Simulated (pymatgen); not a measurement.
# Reading strain from powder lines: FeH₄Cl₂O₂

FeH₄Cl₂O₂ (space group C2/m, No. 12), a = 7.250 Å, b = 8.400 Å, c = 3.600 Å and β = 98.2°. Kinematic patterns for Mo Kα radiation (0.7107 Å), computed for this cell and for copies with all axes scaled by −2.0 % and +2.0 %.

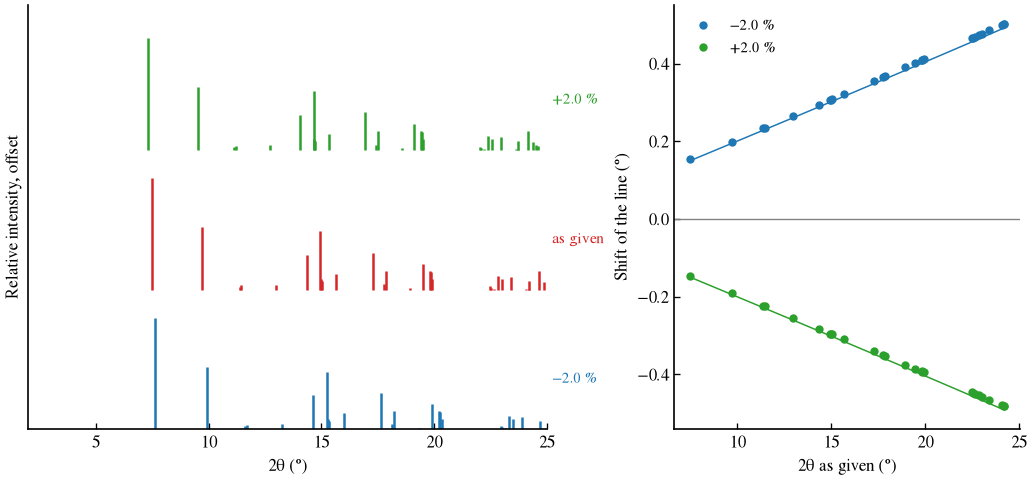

When every axis shrinks by 2.0 %, (110) at 7.47° moves by 0.15° and (202̄) at 24.21° by 0.50°. Differentiating Bragg's law gives Δ(2θ) = −2 tan θ · Δd/d (the curves on the right), so the same strain shifts lines at high angles most. That's why lattice constants are best taken from them.

What the underlying runs cost (pymatgen, X-ray powder pattern, FeH4Cl2O2): 3 runs, 1.1 to 1.2 s each, on 1 thread of Arm Neoverse V2, shared host.
